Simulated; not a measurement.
**Field-gradient calculation of NbSi11O24 (part 1 of 3)**

- system: NbSi11O24 (defect cell, 36 atoms in the cell)
- method: DFT, PBE, plane waves, PAW, spin-polarised

Figures and captions count atoms from 1; the log counts them from 0 in places.

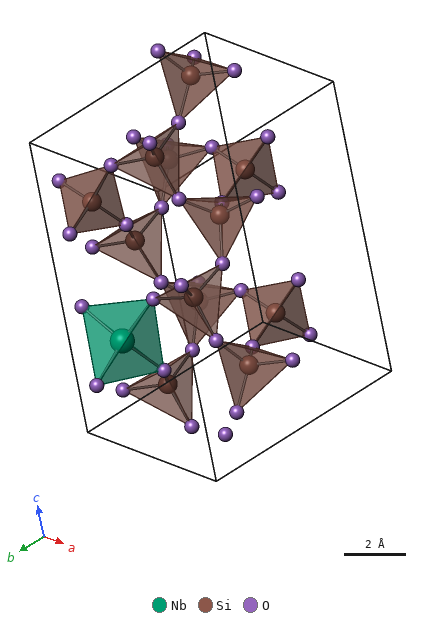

**Figure 1.** The structure (polyhedral view of the reduced cell, seen at an oblique angle; polyhedra are completed across the faces of the cell).

**Results in brief**

```json
{"quantity": "outcome", "value": "converged"}
{"quantity": "electrons treated", "value": "201"}
{"quantity": "free energy", "value": "−25202.4648 eV"}
{"quantity": "Fermi energy", "value": "7.047 eV"}
{"quantity": "gap on the k-point mesh", "value": "0.95 eV"}
{"quantity": "net moment of the cell", "value": "1.00 μB"}
{"quantity": "integrated absolute moment", "value": "1.06 μB"}
{"quantity": "pressure", "value": "3.68 GPa"}
{"quantity": "field gradient V_zz (10²¹ V/m²)", "value": "Nb −5.37, Si −0.89, Si 0.97, Si −0.53, Si −0.91, Si 0.82, Si −0.95, Si −0.47 (the first 8 of 36 sites)"}
{"quantity": "largest force (length of the vector)", "value": "0.016 eV/Å"}
{"quantity": "hardware", "value": "4 threads of AMD EPYC (Zen 3), 32 GiB of memory available, shared host"}
{"quantity": "wall time", "value": "3 min (CPU time 12 min)"}
{"quantity": "peak memory", "value": "2.7 GiB"}
```

**Notes**

Settings chosen away from the usual ones: scf.lower_state_search = "light", scf.occupations.width = null, scf.occupations.method = "tetrahedron". Warnings of the run: the field gradients leave out spin–orbit coupling; the state was not tested for a lower one.

**Input file**
```yaml
crystal:
  lattice:
    - [-7.3737, 4.2572076799, 5.4091]
    - [7.3737, -4.2572076799, 5.4091]
    - [2.4579, 4.2572076799, -5.4091]
  atoms:
    - { symbol: Nb, position: [0.1670080916, 0.4480288542, 0.2790624979], spin: 1.0 }
    - { symbol: Si, position: [0.6739596167, 0.9425232439, 0.2784149603] }
    - { symbol: Si, position: [0.6606858918, 0.43067722, 0.758185427] }
    - { symbol: Si, position: [0.1586215495, 0.9220900959, 0.7595482669] }
    - { symbol: Si, position: [0.5775709622, 0.3206861762, 0.2506854822] }
    - { symbol: Si, position: [0.0995932797, 0.8184929604, 0.2611644001] }
    - { symbol: Si, position: [0.1107686528, 0.331865417, 0.7596738672] }
    - { symbol: Si, position: [0.6314463046, 0.8699792302, 0.7986661579] }
    - { symbol: Si, position: [0.2267990778, 0.2125743561, 0.4452581078] }
    - { symbol: Si, position: [0.7247607887, 0.7267912478, 0.4586885455] }
    - { symbol: Si, position: [0.7308811638, 0.2484537551, 0.9824921868] }
    - { symbol: Si, position: [0.2372731856, 0.7283012322, 0.9679678849] }
    - { symbol: O, position: [0.6305861033, 0.5009745567, 0.2598585635] }
    - { symbol: O, position: [0.1651992092, 0.0016736628, 0.2734711163] }
    - { symbol: O, position: [0.1651246202, 0.5130473096, 0.7667178949] }
    - { symbol: O, position: [0.7155929497, 0.065027038, 0.8332292936] }
    - { symbol: O, position: [0.4662077251, 0.4011866213, 0.6451228284] }
    - { symbol: O, position: [0.9624440502, 0.8875459851, 0.6386386115] }
    - { symbol: O, position: [0.9669685257, 0.4508821785, 0.231250638] }
    - { symbol: O, position: [0.4782067432, 0.9106984389, 0.1724400874] }
    - { symbol: O, position: [0.6989963601, 0.4060075964, 0.5558565821] }
    - { symbol: O, position: [0.2031859917, 0.9007845641, 0.5631933459] }
    - { symbol: O, position: [0.2369223129, 0.421100058, 0.0673663545] }
    - { symbol: O, position: [0.719214409, 0.9255564945, 0.0838056588] }
    - { symbol: O, position: [0.1020332395, 0.2229638347, 0.2367343633] }
    - { symbol: O, position: [0.6265154199, 0.7660177633, 0.2760102321] }
    - { symbol: O, position: [0.6170275162, 0.258451161, 0.7653819012] }
    - { symbol: O, position: [0.1258133619, 0.7591703515, 0.7826757727] }
    - { symbol: O, position: [0.6871533083, 0.7588177113, 0.6635112428] }
    - { symbol: O, position: [0.1737019059, 0.2289276088, 0.6312354401] }
    - { symbol: O, position: [0.1748451536, 0.7251776419, 0.1433214039] }
    - { symbol: O, position: [0.6380748707, 0.217904613, 0.1151410642] }
    - { symbol: O, position: [0.3911961536, 0.7247745435, 0.5956968591] }
    - { symbol: O, position: [0.8708504148, 0.1653465201, 0.5804165069] }
    - { symbol: O, position: [0.8571422979, 0.6516135603, 0.0594542657] }
    - { symbol: O, position: [0.3387212108, 0.146978816, 0.0596621885] }
magnetization:
  spin_polarized: true
kpoints:
  mp_grid: { grid: [3, 3, 4] }
scf:
  occupations: { method: tetrahedron }
  lower_state_search: light
hamiltonian:
  xc: pbe
  pseudopotentials: { kind: paw }
output:
  forces: true
  stress: true
  populations: true
  efg:
    quadrupole_moments_barn: { Nb: -0.32, O: -0.02558 }
    contact_densities: true
  write_density: true
  write_potential: true
  elf: true
  volumetric_format: npy
```

Run as:
```bash
dft run input.yaml --threads 4 --pin off --max-ram 10240MiB --backend cpu --events-out ev --progress --plain --runs-dir out
```

**Output**
```
Warning: output.forces, output.stress, relax.cell or npt_langevin: where a Kohn–Sham band that disperses or a degenerate level is filled in part under the method tetrahedron, the forces or the stress that this run publishes need not agree with its energy (scf.occupations.method in the input reference, under Limitations); prefer a smearing scheme for the forces or the stress
band count auto-derived: 139 (N_el = 201.0; filled up to band 101; 137 by the electrons, moments and atoms)
Nb: output.efg is read without spin–orbit coupling, which moves field gradients at and beside such atoms by some per cent and up to a factor of two; PAW files take it under magnetization.noncollinear and magnetization.spin_orbit
Engine: dft, x86_64-unknown-linux-gnu
Pseudopotentials: kind: paw
Pseudopotential: Nb, paw, valence charge 13, recommended cutoff 420 eV (normal), Nb.paw
Pseudopotential: Si, paw, valence charge 4, recommended cutoff 420 eV (normal), Si.paw
Pseudopotential: O, paw, valence charge 6, recommended cutoff 420 eV (normal), O.paw
Functional definition: PBE
  parameter kappa = 0.804
  parameter beta = 0.06672455060314922
  exchange = pbe_x(kappa = kappa, mu = beta*pi^2/3)
  correlation = pbe_c(beta = beta)
Crystal: 36 atoms, lattice volume = 452.798 Å³
Basis set: ecut = 420 eV, 8907 PW (Γ), exchange–correlation on 144×144×100 points (8 copies of the dense FFT grid, shifted against one another)
Bands: 139, of which v1, the nominal top of the filled ones, is band 101 counted from 1 (100 counted from 0)
Symmetry: 1 space group operations
Space group: P1 (ITA 1), of the structure as read, at distance tolerance 7.7e-5 Å
Magnetic group: BNS 1.1 (UNI 1), of the structure as read, at distance tolerance 7.7e-5 Å
k-points: 19 of 36 (time reversal used)
Non-local potential: Nb, projectors of the file, l = 0: 3, l = 1: 2, l = 2: 2, l = 3: 1
Non-local potential: Si, projectors of the file, l = 0: 2, l = 1: 2, l = 2: 2
Non-local potential: O, projectors of the file, l = 0: 2, l = 1: 2, l = 2: 1
PAW form: soft (Blöchl's): semilocal exchange-correlation on the pseudo side does not see the compensation charge
PAW one-centre angular grid: Nb, 590 points (default); XC on 64 Gauss nodes
PAW one-centre angular grid: Si, 110 points (default); XC on 64 Gauss nodes
PAW one-centre angular grid: O, 110 points (default); XC on 64 Gauss nodes
Initial density: superposition of atomic densities (chi_scale 0.1, normalization cell, long waves kept (reshape's long-wave potential 0.37 eV rms))
Starting moments: Σ|m| = 1 μB on 1 of 36 sites
Initial wavefunctions: pseudopotential atomic-orbital guess
Functional: x = pbe(κ = 0.804, μ = 0.2195149727645171), c = pbe(β = 0.06672455060314922)
SCF iter   1: F=—  HF=-25220.464514 eV  |F-HF|=—  |Δ(HF+E_count)|=         —  Δρ=6.15e-2 (↑6.15e-2 ↓6.11e-2)  dr2=6.32e1  dr2_m=2.31e-1  M=1.000 μB ∫|m|=1.069 μB  β_m=0.30  ethr=3.10e-3  ⟨swp⟩=6.6  Hψ=22248  notcnv=0  defer=601
preconditioner: auto → Resta (q_TF=auto, 2.383 Å⁻¹)  ε∞=3.0  [insulator: Δε(μ)=0.481 eV  Ē_g=17.025 eV  n_scr=104 (ndim 8)  ℏωp=24.2 eV  f_vac=0.007  ε∞_Penn≈3.0]
spin=Collinear: Resta preconditioning applied to the charge; magnetization (m = ρ↑ − ρ↓) channel mixes plain (no charge-response kernel on spin).
SCF iter   2: F=—  HF=-25205.788637 eV  |F-HF|=—  |Δ(HF+E_count)|=    1.47e1  Δρ=2.97e-2 (↑2.97e-2 ↓2.96e-2)  dr2=1.55e1  dr2_m=1.20e-1  M=1.000 μB ∫|m|=1.072 μB  β_m=0.30  ethr=3.10e-3  ⟨swp⟩=2.8  Hψ=9920  notcnv=0  defer=1282
SCF iter   3: F=—  HF=-25202.421990 eV  |F-HF|=—  |Δ(HF+E_count)|=    3.37e0  Δρ=1.59e-2 (↑1.59e-2 ↓1.59e-2)  dr2=2.26e0  dr2_m=6.61e-2  M=1.000 μB ∫|m|=1.074 μB  β_m=0.30  ethr=3.10e-3  ⟨swp⟩=3.0  Hψ=8011  notcnv=0  defer=1282
SCF iter   4: F=—  HF=-25202.356925 eV  |F-HF|=—  |Δ(HF+E_count)|=   6.51e-2  Δρ=6.27e-3 (↑6.27e-3 ↓5.55e-3)  dr2=2.74e-1  dr2_m=3.68e-2  M=1.000 μB ∫|m|=1.057 μB  β_m=0.30  ethr=1.12e-3  ⟨swp⟩=2.4  Hψ=6338  notcnv=0  defer=1261
SCF iter   5: F=—  HF=-25202.416620 eV  |F-HF|=—  |Δ(HF+E_count)|=   5.97e-2  Δρ=2.90e-3 (↑2.90e-3 ↓2.45e-3)  dr2=4.39e-2  dr2_m=1.95e-2  M=1.000 μB ∫|m|=1.056 μB  β_m=0.30  ethr=1.36e-4  ⟨swp⟩=2.6  Hψ=8986  notcnv=0  defer=1261
SCF iter   6: F=—  HF=-25202.442236 eV  |F-HF|=—  |Δ(HF+E_count)|=   2.56e-2  Δρ=1.82e-3 (↑1.66e-3 ↓1.82e-3)  dr2=7.35e-3  dr2_m=1.03e-2  M=1.000 μB ∫|m|=1.056 μB  β_m=1.00  ethr=2.18e-5  ⟨swp⟩=3.0  Hψ=8217  notcnv=0  defer=1261
SCF iter   7: F=—  HF=-25202.461449 eV  |F-HF|=—  |Δ(HF+E_count)|=   1.92e-2  Δρ=4.52e-4 (↑4.43e-4 ↓4.52e-4)  dr2=2.22e-3  dr2_m=1.53e-4  M=1.000 μB ∫|m|=1.056 μB  β_m=0.30  ethr=3.66e-6  ⟨swp⟩=3.5  Hψ=9308  notcnv=0  defer=1261
SCF iter   8: F=—  HF=-25202.464218 eV  |F-HF|=—  |Δ(HF+E_count)|=   2.77e-3  Δρ=2.25e-4 (↑1.76e-4 ↓2.25e-4)  dr2=2.97e-4  dr2_m=8.93e-5  M=1.000 μB ∫|m|=1.055 μB  β_m=0.30  ethr=1.10e-6  ⟨swp⟩=2.8  Hψ=7429  notcnv=0  defer=1261
Mixer restart at iter 8: flushing history
spin-set hold released at iteration 8 (site moments contracting): the magnetisation degrees of freedom join the quasi-Newton model from the next iteration; the mixer history was flushed
SCF iter   9: F=—  HF=-25202.464378 eV  |F-HF|=—  |Δ(HF+E_count)|=   1.60e-4  Δρ=1.41e-4 (↑1.33e-4 ↓1.41e-4)  dr2=7.39e-5  dr2_m=5.17e-5  M=1.000 μB ∫|m|=1.055 μB  β_m=0.58  ethr=1.48e-7  ⟨swp⟩=3.0  Hψ=8023  notcnv=0  defer=1261
SCF iter  10: F=—  HF=-25202.464727 eV  |F-HF|=—  |Δ(HF+E_count)|=   3.48e-4  Δρ=8.23e-5 (↑4.47e-5 ↓8.23e-5)  dr2=6.29e-5  dr2_m=3.88e-6  M=1.000 μB ∫|m|=1.054 μB  β_m=0.54  ethr=3.67e-8  ⟨swp⟩=3.2  Hψ=8873  notcnv=0  defer=1261
SCF iter  11: F=—  HF=-25202.464768 eV  |F-HF|=—  |Δ(HF+E_count)|=   4.18e-5  Δρ=1.72e-5 (↑1.72e-5 ↓1.38e-5)  dr2=1.57e-6  dr2_m=6.44e-7  M=1.000 μB ∫|m|=1.053 μB  β_m=0.69  ethr=3.13e-8  ⟨swp⟩=3.0  Hψ=8265  notcnv=0  defer=1261
SCF iter  12: F=—  HF=-25202.464771 eV  |F-HF|=—  |Δ(HF+E_count)|=   3.06e-6  Δρ=7.67e-6 (↑5.70e-6 ↓7.67e-6)  dr2=3.98e-7  dr2_m=8.48e-8  M=1.000 μB ∫|m|=1.053 μB  β_m=0.73  ethr=7.79e-10  ⟨swp⟩=3.0  Hψ=8225  notcnv=0  defer=1261
iter 13 did not close the SCF: its close was put off for a magnetic moment that had not settled (scf_convergence_deferred on its scf_iter line)
SCF iter  13: F=-25202.464772 eV  HF=-25202.464772 eV  |F-HF|=1.56e-8  |Δ(HF+E_count)|=   5.45e-7  Δρ=1.19e-6 (↑9.18e-7 ↓1.19e-6)  dr2=1.85e-8  dr2_m=1.63e-9  M=1.000 μB ∫|m|=1.053 μB  β_m=0.87  ethr=4.98e-11  ⟨swp⟩=13.7  Hψ=43965  notcnv=0
SCF iter  14: F=-25202.464772 eV  HF=-25202.464772 eV  |F-HF|=4.91e-10  |Δ(HF+E_count)|=   2.09e-8  Δρ=4.29e-7 (↑4.29e-7 ↓4.27e-7)  dr2=3.16e-9  dr2_m=7.53e-11  M=1.000 μB ∫|m|=1.053 μB  ethr=9.19e-12  ⟨swp⟩=5.7  Hψ=28613  notcnv=0
SCF 1 converged in 14 iterations: F = -25202.464772 eV  dr2 = 3.16e-9
  greatest PAW one-centre occupation: 0.999 electrons in one spin orbital (limit 2), on the Nb atom at site 0 (counted from 0), in its partial waves of l = 0
```

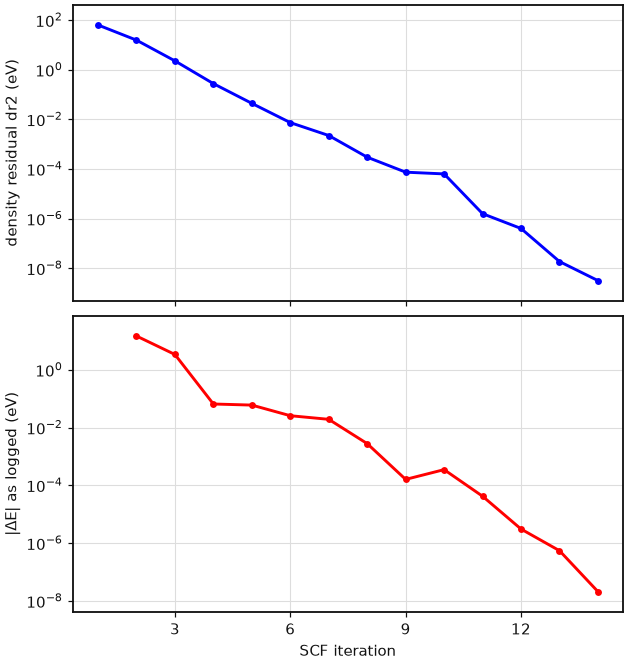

**Figure 2.** Convergence of the self-consistent field: density residual dr2 and size of the energy change against the SCF iteration. The residual falls at every step.

```
this state was not tested for a lower state beside it, because cold or Methfessel-Paxton smearing, or corrected tetrahedra, fill the levels in a way that the test cannot read (fill_not_monotonic; see scf.lower_state_search)
SCF converged after 14 iterations
Magnetization: 1.0000 μB (101.0000 up, 100.0000 down)
Absolute magnetization: 1.0581 μB (∫|ρ↑−ρ↓|, with the PAW one-centre terms)
Spin contamination: 0.0019 ħ² per cell (⟨S²⟩ above its minimum at these occupations)
Per-site moments (μB) at R_I (Å): [(0.36987490269502576, 0.7844854668226142), (9.737488907428557e-5, 0.6707082306052261), (6.849058295675599e-5, 0.6691253558168724), (1.2043486712248719e-5, 0.6651431956782821), (1.2752399361334534e-5, 0.6683692932442247), (3.9118528222350436e-5, 0.6692107938645335), (0.001086784767074851, 0.6679484076296733), (0.0006796038104831996, 0.6682940610799639), (0.0012582477995220242, 0.6684380733852545), (-6.436587617374793e-8, 0.6661903348450583), (0.0003720131563407538, 0.668164843614199), (5.3015231376136654e-5, 0.667559651493424), (0.0002859409935721575, 0.6703801126735875), (-0.00016482882911102064, 0.6684380733852545), (0.0015877386772136324, 0.6753580911170317), (0.0012520883973974873, 0.6726934087162941), (0.001389337738653654, 0.6705092465379605), (0.00011802580233323175, 0.6651431956782821), (0.020431102925854018, 0.6690918533597631), (4.611065021043467e-5, 0.6717753987318723), (9.371516466577214e-5, 0.6687607664023838), (7.716897489670425e-5, 0.6692107938645335), (0.011153086508629478, 0.6697146746246164), (0.0005770598268043392, 0.668722278863335), (0.010945325449803719, 0.6695164082020566), (0.0002012345953672116, 0.6681843363611174), (0.00032393190789197076, 0.6684994366127929), (0.0002774268059322896, 0.667559651493424), (0.0005049088652127019, 0.6709832071577465), (-0.00032339393901729746, 0.6679484076296733), (0.001607775347560073, 0.676150375372221), (-2.2184234093218923e-5, 0.668164843614199), (0.022189975393470146, 0.6682940610799639), (0.0016641435586694042, 0.6725317410558995), (-2.5931741779043693e-5, 0.6691253558168724), (0.00014734821373812981, 0.6683692932442247)]
Free energy (F): -25202.464772 eV
Harris-Foulkes:  -25202.464772 eV  (|F-HF|=4.91e-10)
Internal energy: -25202.464772 eV  (E = F + TS)
E sigma→0 (E₀):  -25202.464772 eV
Fermi energy:    7.046524 eV
--- Per-component energies (eV) ---
  E_band       = -936.619141
  E_kinetic    = 5169.502782
  E_local      = -12676.411044  (includes V_loc(G=0)·N_el)
  E_nonlocal   = 1535.518844
  E_hartree    = 4531.445220
  E_xc         = -2570.186044
  E_vxc        = -3009.315170  (∫ρ·V_xc dr)
  E_paw        = -12530.884053  (= ΣΔE_a)
  E_vpaw       = -1018.863238  (= ΣTr[D̂ρ^β])
  E_aug_tail   = 0.061710  (compensation charges beyond the density's cutoff)
  E_ewald      = -8661.512186
  E_smearing   = -0.000000  (= −TS)
  E_closure    = 0.000000  (closes the sum)
  Σ components = -25202.464772   (vs F -25202.464772, Δ=0.00e0)
```
